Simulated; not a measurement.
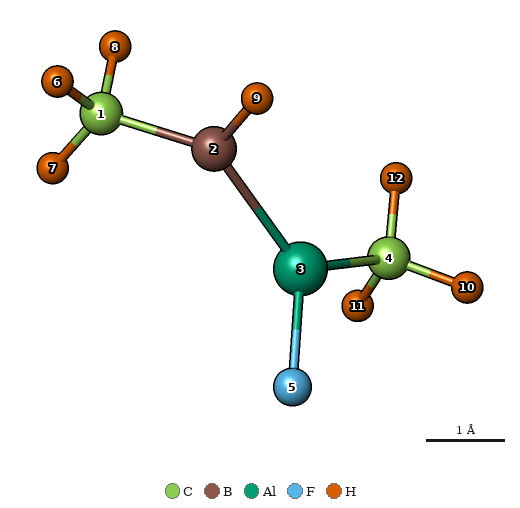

Fig. 1: The structure as given in the input (ball-and-stick view, seen at a tilt; atoms are numbered from 1 in the order of the input). Sticks mark near contacts. Bond lengths as drawn: Al–B 2.13 Å, Al–C 1.95 Å, Al–F 1.66 Å, B–C 1.56 Å, B–H 1.21 Å and C–H 1.09 to 1.11 Å.

Molecular dynamics, with input and output: C₂H₇AlBF (part 1 of 2)

- system: C₂H₇AlBF, SMILES C[BH][Al]([CH3])[F]
- method: RKS r2SCAN-d4/def2-SVP

The geometry comes from this level: PBE0-D4/def2-TZVP. Figures and captions count atoms from 1; the log counts them from 0 in places.

### The input
```yaml
crystal:
  periodic: [false, false, false]
  atoms:
    - {symbol: C, position_ang: [-1.592854, -0.347787, 1.631770]}
    - {symbol: B, position_ang: [-0.674728, 0.695994, 0.931767]}
    - {symbol: Al, position_ang: [1.116261, 0.272502, -0.148799]}
    - {symbol: C, position_ang: [1.316145, -0.187674, -2.032424]}
    - {symbol: F, position_ang: [2.531684, 0.354981, 0.722571]}
    - {symbol: H, position_ang: [-2.142620, 0.039176, 2.494010]}
    - {symbol: H, position_ang: [-1.156208, -1.317653, 1.873828]}
    - {symbol: H, position_ang: [-2.365050, -0.538055, 0.862724]}
    - {symbol: H, position_ang: [-1.075228, 1.833129, 0.949810]}
    - {symbol: H, position_ang: [2.011876, 0.496130, -2.529593]}
    - {symbol: H, position_ang: [1.736876, -1.193243, -2.141039]}
    - {symbol: H, position_ang: [0.370746, -0.162599, -2.580724]}
basis:
  gaussian: {orbitals: def2-SVP}
hamiltonian: {xc: {name: r2SCAN}, dispersion: d4}
md: {timestep: 1 fs, n_steps: 30, ensemble: nvt_nose_hoover, temperature: 300, initial_velocities: maxwell_boltzmann, seed: 792}
```

Machine: 4 threads of AMD EPYC, 149 GiB of memory available, shared host.

Launched with:
```bash
dft run in.yaml --threads 4 --pin off --events-out ev --progress --plain --max-ram 10444MiB
```

### What the program printed
```
Functional definition: r2SCAN
  name "r2SCAN"
  cite "Furness, Kaplan, Ning, Perdew & Sun, J. Phys. Chem. Lett. 11, 8208 (2020) doi:10.1021/acs.jpclett.0c02405"
  cite "Furness, Kaplan, Ning, Perdew & Sun, J. Phys. Chem. Lett. 11, 9248 (2020) doi:10.1021/acs.jpclett.0c03077"
  parent r2scan
  parameter k0 = 0.174
  parameter k1 = 0.065
  parameter a1 = 4.9479
  exchange = r2scan_x(k0 = k0, k1 = k1, a1 = a1)
  correlation = r2scan_c
1217 factors; their error is unknown
mean field evaluation 1: about -12156.7678 eV, gradient 7.4e1 eV
mean field evaluation 2: about -12143.8108 eV, gradient 1.0e2 eV
mean field evaluation 4: about -12169.5526 eV, gradient 5.9e0 eV
mean field evaluation 8: about -12169.5800 eV, gradient 1.9e-1 eV
mean field evaluation 16: about -12169.5800 eV, gradient 5.0e-5 eV
mean field -12169.58003348 eV, -447.2238173926 hartree, gradient 5.0e-5 eV, S^2 0.000000; 0 other end points of the search recorded, 0 dependent functions left out
the calculation of the forces begins
reference -12169.58004621 eV, -447.2238178606 hartree; 23, 23 occupied and 86, 86 virtual orbitals, 1217 factors
md step     0: t =     0.00 fs  T =   300.0 K  F+E_penalty+E_count = -12169.62840977 eV  E_kin = 0.387780 eV  conserved = -12169.24062977 eV  (26 SCF iters)
these checks for a lower state are left out or cut short: starts, cluster_reference, orbital_swaps, neighbouring_geometries, increment
1217 factors; their error is unknown
mean field -12169.55958657 eV, -447.2230659829 hartree, gradient 1.9e-5 eV, S^2 0.000000; 0 other end points of the search recorded, 0 dependent functions left out
the calculation of the forces begins
reference -12169.55959934 eV, -447.2230664520 hartree; 23, 23 occupied and 86, 86 virtual orbitals, 1217 factors
md step     1: t =     1.00 fs  T =   284.8 K  F+E_penalty+E_count = -12169.60788190 eV  E_kin = 0.368141 eV  conserved = -12169.23974098 eV  (30 SCF iters, 3 dispersion substeps)
[... from here on the SCF iterations and repeated set-up lines of each step are left out, up to the last step ...]
md step     2: t =     2.00 fs  T =   245.2 K  F+E_penalty+E_count = -12169.55414008 eV  E_kin = 0.316993 eV  conserved = -12169.23715244 eV  (30 SCF iters, 3 dispersion substeps)
md step     3: t =     3.00 fs  T =   209.0 K  F+E_penalty+E_count = -12169.50571553 eV  E_kin = 0.270094 eV  conserved = -12169.23564096 eV  (30 SCF iters, 3 dispersion substeps)
md step     4: t =     4.00 fs  T =   193.2 K  F+E_penalty+E_count = -12169.48594283 eV  E_kin = 0.249715 eV  conserved = -12169.23627487 eV  (31 SCF iters, 3 dispersion substeps)
md step     5: t =     5.00 fs  T =   192.2 K  F+E_penalty+E_count = -12169.48610771 eV  E_kin = 0.248399 eV  conserved = -12169.23780015 eV  (30 SCF iters, 3 dispersion substeps)
md step     6: t =     6.00 fs  T =   189.0 K  F+E_penalty+E_count = -12169.48281889 eV  E_kin = 0.244354 eV  conserved = -12169.23861838 eV  (30 SCF iters, 3 dispersion substeps)
md step     7: t =     7.00 fs  T =   174.4 K  F+E_penalty+E_count = -12169.46313007 eV  E_kin = 0.225477 eV  conserved = -12169.23788317 eV  (30 SCF iters, 3 dispersion substeps)
md step     8: t =     8.00 fs  T =   156.4 K  F+E_penalty+E_count = -12169.43793743 eV  E_kin = 0.202109 eV  conserved = -12169.23614592 eV  (30 SCF iters, 3 dispersion substeps)
md step     9: t =     9.00 fs  T =   152.8 K  F+E_penalty+E_count = -12169.43257355 eV  E_kin = 0.197553 eV  conserved = -12169.23543863 eV  (30 SCF iters, 3 dispersion substeps)
md step    10: t =    10.00 fs  T =   170.8 K  F+E_penalty+E_count = -12169.45705076 eV  E_kin = 0.220770 eV  conserved = -12169.23682520 eV  (30 SCF iters, 3 dispersion substeps)
md step    11: t =    11.00 fs  T =   195.6 K  F+E_penalty+E_count = -12169.49100159 eV  E_kin = 0.252859 eV  conserved = -12169.23885003 eV  (30 SCF iters, 3 dispersion substeps)
md step    12: t =    12.00 fs  T =   205.2 K  F+E_penalty+E_count = -12169.50402175 eV  E_kin = 0.265182 eV  conserved = -12169.23974410 eV  (30 SCF iters, 3 dispersion substeps)
md step    13: t =    13.00 fs  T =   189.1 K  F+E_penalty+E_count = -12169.48238640 eV  E_kin = 0.244421 eV  conserved = -12169.23908002 eV  (30 SCF iters, 3 dispersion substeps)
md step    14: t =    14.00 fs  T =   155.4 K  F+E_penalty+E_count = -12169.43694638 eV  E_kin = 0.200933 eV  conserved = -12169.23732896 eV  (30 SCF iters, 3 dispersion substeps)
md step    15: t =    15.00 fs  T =   124.5 K  F+E_penalty+E_count = -12169.39517114 eV  E_kin = 0.160931 eV  conserved = -12169.23573647 eV  (30 SCF iters, 3 dispersion substeps)
md step    16: t =    16.00 fs  T =   113.5 K  F+E_penalty+E_count = -12169.38091929 eV  E_kin = 0.146720 eV  conserved = -12169.23586724 eV  (30 SCF iters, 3 dispersion substeps)
md step    17: t =    17.00 fs  T =   121.2 K  F+E_penalty+E_count = -12169.39230666 eV  E_kin = 0.156695 eV  conserved = -12169.23746794 eV  (30 SCF iters, 3 dispersion substeps)
md step    18: t =    18.00 fs  T =   131.7 K  F+E_penalty+E_count = -12169.40642841 eV  E_kin = 0.170187 eV  conserved = -12169.23832046 eV  (29 SCF iters, 3 dispersion substeps)
md step    19: t =    19.00 fs  T =   135.4 K  F+E_penalty+E_count = -12169.41024668 eV  E_kin = 0.174970 eV  conserved = -12169.23761042 eV  (30 SCF iters, 3 dispersion substeps)
md step    20: t =    20.00 fs  T =   137.8 K  F+E_penalty+E_count = -12169.41236228 eV  E_kin = 0.178083 eV  conserved = -12169.23689462 eV  (30 SCF iters, 3 dispersion substeps)
md step    21: t =    21.00 fs  T =   145.7 K  F+E_penalty+E_count = -12169.42256543 eV  E_kin = 0.188395 eV  conserved = -12169.23709723 eV  (30 SCF iters, 3 dispersion substeps)
md step    22: t =    22.00 fs  T =   157.8 K  F+E_penalty+E_count = -12169.43829348 eV  E_kin = 0.204030 eV  conserved = -12169.23754575 eV  (30 SCF iters, 3 dispersion substeps)
md step    23: t =    23.00 fs  T =   169.2 K  F+E_penalty+E_count = -12169.45272547 eV  E_kin = 0.218647 eV  conserved = -12169.23776370 eV  (30 SCF iters, 3 dispersion substeps)
md step    24: t =    24.00 fs  T =   176.6 K  F+E_penalty+E_count = -12169.46205582 eV  E_kin = 0.228300 eV  conserved = -12169.23788742 eV  (30 SCF iters, 3 dispersion substeps)
md step    25: t =    25.00 fs  T =   178.6 K  F+E_penalty+E_count = -12169.46428257 eV  E_kin = 0.230851 eV  conserved = -12169.23804193 eV  (30 SCF iters, 3 dispersion substeps)
md step    26: t =    26.00 fs  T =   173.5 K  F+E_penalty+E_count = -12169.45737184 eV  E_kin = 0.224320 eV  conserved = -12169.23815659 eV  (30 SCF iters, 3 dispersion substeps)
md step    27: t =    27.00 fs  T =   161.1 K  F+E_penalty+E_count = -12169.44053069 eV  E_kin = 0.208252 eV  conserved = -12169.23787197 eV  (30 SCF iters, 3 dispersion substeps)
md step    28: t =    28.00 fs  T =   145.8 K  F+E_penalty+E_count = -12169.41937405 eV  E_kin = 0.188492 eV  conserved = -12169.23694334 eV  (30 SCF iters, 3 dispersion substeps)
md step    29: t =    29.00 fs  T =   138.2 K  F+E_penalty+E_count = -12169.40829151 eV  E_kin = 0.178663 eV  conserved = -12169.23614319 eV  (30 SCF iters, 3 dispersion substeps)
these checks for a lower state are left out or cut short: starts, cluster_reference, orbital_swaps, neighbouring_geometries, increment
1217 factors; their error is unknown
mean field -12169.37119953 eV, -447.2161428865 hartree, gradient 2.2e-5 eV, S^2 0.000000; 0 other end points of the search recorded, 0 dependent functions left out
the calculation of the forces begins
reference -12169.37121233 eV, -447.2161433569 hartree; 23, 23 occupied and 86, 86 virtual orbitals, 1217 factors
1217 factors; their error is unknown
mean field evaluation 256: about -12169.4188 eV, gradient 9.2e-2 eV
mean field -12169.37119953 eV, -447.2161428865 hartree, gradient 2.2e-5 eV, S^2 0.000000; 1 other end points of the search recorded, 0 dependent functions left out
the calculation of the forces begins
reference -12169.37121233 eV, -447.2161433569 hartree; 23, 23 occupied and 86, 86 virtual orbitals, 1217 factors
md step    30: t =    30.00 fs  T =   146.4 K  F+E_penalty+E_count = -12169.41881961 eV  E_kin = 0.189242 eV  conserved = -12169.23656766 eV  (29 SCF iters, 3 dispersion substeps)
```

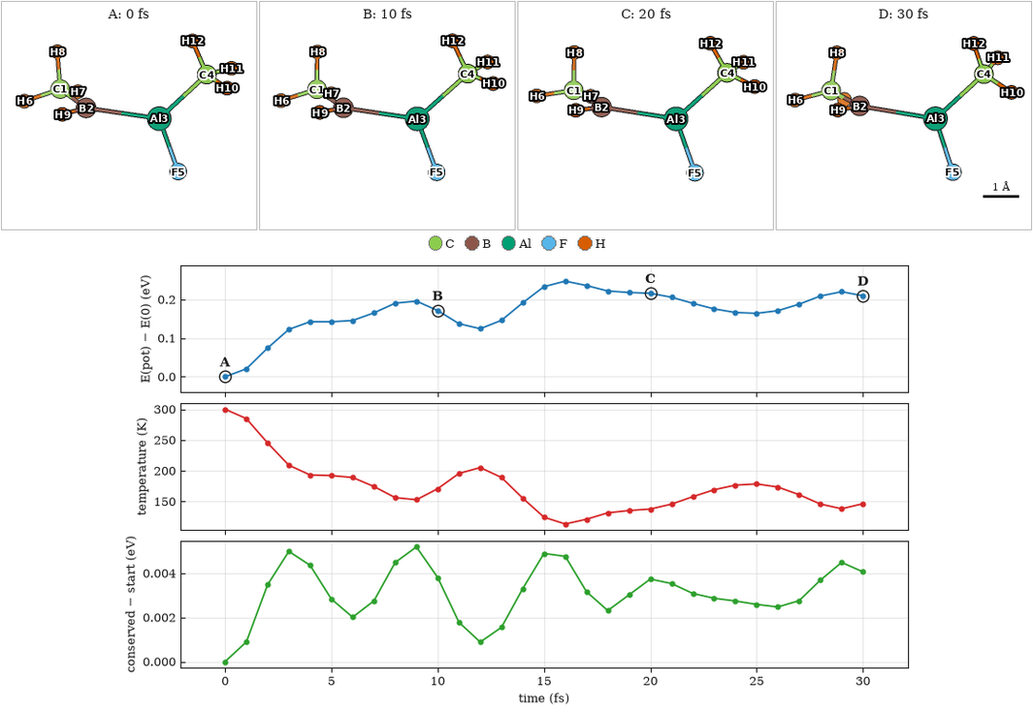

Fig. 2: Frames of the molecular dynamics (ball-and-stick, seen at a tilt) above the curves, on which the letters mark them. The trajectory kept here has 31 frames over 30 fs. The temperature starts at 300 K, ranges from 114 to 300 K and averages 147 K over the second half. The potential energy ends 0.210 eV above its first value. The conserved quantity stays within 0.0052 eV. After an unweighted best fit of the last frame on the first, the root-mean-square displacement is 0.24 Å, and H12 has moved furthest (0.44 Å).

```
Total energy: -12169.41883241 eV, -447.2178933629 hartree
Atom 0 at    -1.648392    -0.339184     1.746484 Å, force     1.051231    -0.646360    -0.155250 eV/Å
Atom 1 at    -0.744417     0.636445     0.940795 Å, force     1.126685    -0.717283    -0.231595 eV/Å
Atom 2 at     1.147714     0.315032    -0.204043 Å, force    -0.888505    -0.381441     0.507764 eV/Å
Atom 3 at     1.358079    -0.175973    -2.100149 Å, force    -0.997985     0.169553     0.192154 eV/Å
Atom 4 at     2.535705     0.329753     0.759710 Å, force    -0.106048     0.087742    -0.311939 eV/Å
Atom 5 at    -2.257641     0.073071     2.534079 Å, force    -0.844475     0.588756     0.155214 eV/Å
Atom 6 at    -1.188857    -1.227655     2.199187 Å, force     0.316294    -0.210782    -0.248304 eV/Å
Atom 7 at    -2.240703    -0.735502     0.896808 Å, force    -0.476611     0.006375     0.085201 eV/Å
Atom 8 at    -1.150531     1.735308     0.879886 Å, force    -0.431304     1.105637    -0.102485 eV/Å
Atom 9 at     2.300100     0.210200    -2.464947 Å, force     0.668907     0.070562    -0.421213 eV/Å
Atom 10 at     1.356077    -1.270748    -2.175589 Å, force     0.338257    -0.325913     0.115172 eV/Å
Atom 11 at     0.553698     0.105973    -2.818370 Å, force     0.243553     0.253154     0.415282 eV/Å
Dipole moment:    -0.372450    -0.070425    -0.203358 e Å
```

### Trajectory as extended XYZ (Å, eV, eV/Å), 31 frames, from step=0 to step=30
```
12
Properties=species:S:1:pos:R:3:forces:R:3 step=0 time_fs=0.0 energy=-12169.62841 temperature=300.0
C    -1.5929   -0.3478    1.6318    0.1322   0.1065  -0.0149
B    -0.6747    0.6960    0.9318    0.1955  -0.1877  -0.1381
Al    1.1163    0.2725   -0.1488   -0.4572  -0.0010  -0.1811
C     1.3161   -0.1877   -2.0324   -0.0686   0.0827   0.3182
F     2.5317    0.3550    0.7226    0.4789   0.0223   0.2628
H    -2.1426    0.0392    2.4940   -0.1756   0.1096   0.2365
H    -1.1562   -1.3177    1.8738    0.1099  -0.2972   0.0602
H    -2.3651   -0.5381    0.8627   -0.1646  -0.0269  -0.1730
H    -1.0752    1.8331    0.9498   -0.1151   0.2888   0.0152
H     2.0119    0.4961   -2.5296    0.1977   0.1855  -0.1513
H     1.7369   -1.1932   -2.1410    0.1197  -0.2788  -0.0439
H     0.3707   -0.1626   -2.5807   -0.2528  -0.0039  -0.1907
12
Properties=species:S:1:pos:R:3:forces:R:3 step=1 time_fs=1.0 energy=-12169.60788 temperature=284.8
C    -1.5953   -0.3502    1.6346   -0.2179   0.2593   0.3008
B    -0.6795    0.6992    0.9348    0.4767  -0.8659  -0.1846
Al    1.1164    0.2750   -0.1483   -0.4095  -0.0376  -0.2613
C     1.3206   -0.1871   -2.0402    0.3780   0.0711   0.1616
F     2.5329    0.3539    0.7246    0.4344   0.0239   0.2399
H    -2.1396    0.0435    2.5171   -0.0582  -0.0207  -0.2661
H    -1.1730   -1.3199    1.9055    0.1965  -0.2713  -0.0674
H    -2.3604   -0.5483    0.8469   -0.0274   0.0465   0.1193
H    -1.0671    1.8143    0.9384   -0.3537   0.8502   0.0503
H     2.0295    0.4916   -2.5607   -0.1204  -0.1725   0.1206
H     1.7113   -1.2137   -2.1559    0.1274   0.0165   0.0383
H     0.3798   -0.1678   -2.5884   -0.4261   0.1005  -0.2513
12
Properties=species:S:1:pos:R:3:forces:R:3 step=2 time_fs=2.0 energy=-12169.55414 temperature=245.2
C    -1.5978   -0.3524    1.6376   -0.4443   0.2728   0.5721
B    -0.6839    0.7015    0.9377    0.6793  -1.3558  -0.2132
Al    1.1164    0.2774   -0.1479   -0.3467  -0.0725  -0.3318
C     1.3253   -0.1866   -2.0478    0.6099  -0.0297  -0.0501
F     2.5343    0.3529    0.7268    0.3780   0.0254   0.2099
H    -2.1370    0.0476    2.5377    0.0136  -0.1201  -0.6747
H    -1.1879   -1.3248    1.9366    0.2250  -0.1320  -0.2200
H    -2.3559   -0.5580    0.8321    0.0925   0.1124   0.3852
H    -1.0623    1.8036    0.9275   -0.5210   1.2243   0.0721
H     2.0459    0.4855   -2.5907   -0.3774  -0.4481   0.3543
H     1.6869   -1.2340   -2.1705    0.1325   0.3296   0.1207
H     0.3848   -0.1721   -2.5984   -0.4416   0.1937  -0.2244
12
Properties=species:S:1:pos:R:3:forces:R:3 step=3 time_fs=3.0 energy=-12169.50572 temperature=209.0
C    -1.6008   -0.3545    1.6412   -0.4981   0.1806   0.7582
B    -0.6876    0.7027    0.9403    0.7451  -1.4789  -0.2325
Al    1.1163    0.2798   -0.1476   -0.2708  -0.1048  -0.3958
C     1.3305   -0.1860   -2.0554    0.5402  -0.1806  -0.2526
F     2.5360    0.3519    0.7291    0.3113   0.0267   0.1739
H    -2.1344    0.0505    2.5517    0.0081  -0.1585  -0.9089
H    -1.2007   -1.3309    1.9655    0.2196   0.0653  -0.3798
H    -2.3506   -0.5667    0.8211    0.1521   0.1562   0.5688
H    -1.0625    1.8046    0.9172   -0.5570   1.2379   0.0885
H     2.0587    0.4750   -2.6173   -0.5071  -0.5823   0.4966
H     1.6637   -1.2511   -2.1838    0.1556   0.5685   0.1917
H     0.3856   -0.1745   -2.6106   -0.2988   0.2700  -0.1081
12
Properties=species:S:1:pos:R:3:forces:R:3 step=4 time_fs=4.0 energy=-12169.48594 temperature=193.2
C    -1.6041   -0.3563    1.6453   -0.3845   0.0516   0.8318
B    -0.6907    0.7026    0.9428    0.6701  -1.2178  -0.2529
Al    1.1161    0.2822   -0.1474   -0.1844  -0.1332  -0.4558
C     1.3362   -0.1856   -2.0633    0.2061  -0.3353  -0.3730
F     2.5378    0.3509    0.7315    0.2362   0.0278   0.1332
H    -2.1317    0.0520    2.5571   -0.0796  -0.1263  -0.9402
H    -1.2113   -1.3364    1.9908    0.2096   0.2466  -0.5180
H    -2.3439   -0.5739    0.8155    0.1325   0.1698   0.6398
H    -1.0680    1.8175    0.9079   -0.4574   0.8764   0.1103
H     2.0667    0.4590   -2.6391   -0.4845  -0.5607   0.5231
H     1.6421   -1.2628   -2.1954    0.2013   0.6750   0.2429
H     0.3835   -0.1744   -2.6239   -0.0654   0.3261   0.0589
12
Properties=species:S:1:pos:R:3:forces:R:3 step=5 time_fs=5.0 energy=-12169.48611 temperature=192.2
C    -1.6078   -0.3581    1.6501   -0.1298  -0.0514   0.7745
B    -0.6932    0.7014    0.9450    0.5050  -0.7289  -0.2765
Al    1.1158    0.2845   -0.1475   -0.0900  -0.1562  -0.5126
C     1.3420   -0.1855   -2.0714   -0.2953  -0.4581  -0.3470
F     2.5397    0.3499    0.7339    0.1550   0.0286   0.0891
H    -2.1297    0.0522    2.5535   -0.2412  -0.0260  -0.7718
H    -1.2200   -1.3395    2.0112    0.2157   0.3533  -0.6060
H    -2.3358   -0.5795    0.8160    0.0343   0.1508   0.5894
H    -1.0779    1.8388    0.8995   -0.2750   0.2971   0.1405
H     2.0700    0.4376   -2.6559   -0.3097  -0.3941   0.4289
H     1.6224   -1.2680   -2.2046    0.2640   0.6248   0.2704
H     0.3807   -0.1711   -2.6365    0.1670   0.3601   0.2209
12
Properties=species:S:1:pos:R:3:forces:R:3 step=6 time_fs=6.0 energy=-12169.48282 temperature=189.0
C    -1.6115   -0.3600    1.6555    0.2233  -0.0863   0.5902
B    -0.6952    0.6995    0.9470    0.3128  -0.2145  -0.2964
Al    1.1155    0.2868   -0.1477    0.0104  -0.1737  -0.5649
C     1.3476   -0.1857   -2.0798   -0.8530  -0.5193  -0.1489
F     2.5417    0.3489    0.7364    0.0698   0.0287   0.0429
H    -2.1301    0.0522    2.5425   -0.4536   0.1271  -0.4402
H    -1.2266   -1.3393    2.0257    0.2457   0.3559  -0.6246
H    -2.3275   -0.5836    0.8222   -0.1251   0.1023   0.4297
H    -1.0905    1.8629    0.8925   -0.0770  -0.2971   0.1730
H     2.0704    0.4125   -2.6686   -0.0109  -0.1183   0.2325
H     1.6052   -1.2673   -2.2112    0.3323   0.4235   0.2745
H     0.3796   -0.1644   -2.6471    0.3252   0.3717   0.3322
12
Properties=species:S:1:pos:R:3:forces:R:3 step=7 time_fs=7.0 energy=-12169.46313 temperature=174.4
C    -1.6151   -0.3619    1.6614    0.5973  -0.0235   0.3255
B    -0.6970    0.6974    0.9488    0.1349   0.1918  -0.3048
Al    1.1152    0.2890   -0.1481    0.1153  -0.1863  -0.6098
C     1.3525   -0.1863   -2.0884   -1.3394  -0.4872   0.1818
F     2.5437    0.3479    0.7389   -0.0171   0.0281  -0.0045
H    -2.1348    0.0534    2.5273   -0.6672   0.2933  -0.0347
H    -1.2308   -1.3356    2.0343    0.2963   0.2536  -0.5677
H    -2.3203   -0.5867    0.8325   -0.3101   0.0343   0.1968
H    -1.1037    1.8842    0.8872    0.0909  -0.7701   0.1991
H     2.0707    0.3862   -2.6791    0.3377   0.1939  -0.0080
H     1.5912   -1.2625   -2.2152    0.3916   0.1101   0.2594
H     0.3816   -0.1541   -2.6545    0.3697   0.3621   0.3670
12
Properties=species:S:1:pos:R:3:forces:R:3 step=8 time_fs=8.0 energy=-12169.43794 temperature=156.4
C    -1.6182   -0.3639    1.6676    0.8711   0.1607   0.0717
B    -0.6986    0.6955    0.9502   -0.0112   0.4393  -0.2989
Al    1.1149    0.2912   -0.1487    0.2219  -0.1957  -0.6427
C     1.3564   -0.1874   -2.0968   -1.6026  -0.3393   0.5374
F     2.5457    0.3470    0.7414   -0.1032   0.0269  -0.0524
H    -2.1458    0.0574    2.5117   -0.7996   0.4040   0.3011
H    -1.2322   -1.3295    2.0374    0.3554   0.0721  -0.4439
H    -2.3161   -0.5895    0.8446   -0.4671  -0.0358  -0.0465
H    -1.1162    1.8981    0.8838    0.2087  -1.0675   0.2130
H     2.0741    0.3617   -2.6897    0.6106   0.4360  -0.1899
H     1.5809   -1.2566   -2.2167    0.4245  -0.2350   0.2330
H     0.3871   -0.1403   -2.6584    0.2914   0.3344   0.3181
```

The run behind this (12 atoms in its input) needed 49 s on 4 threads of AMD EPYC 7R43. The machine was shared with other jobs. The program was a development build.
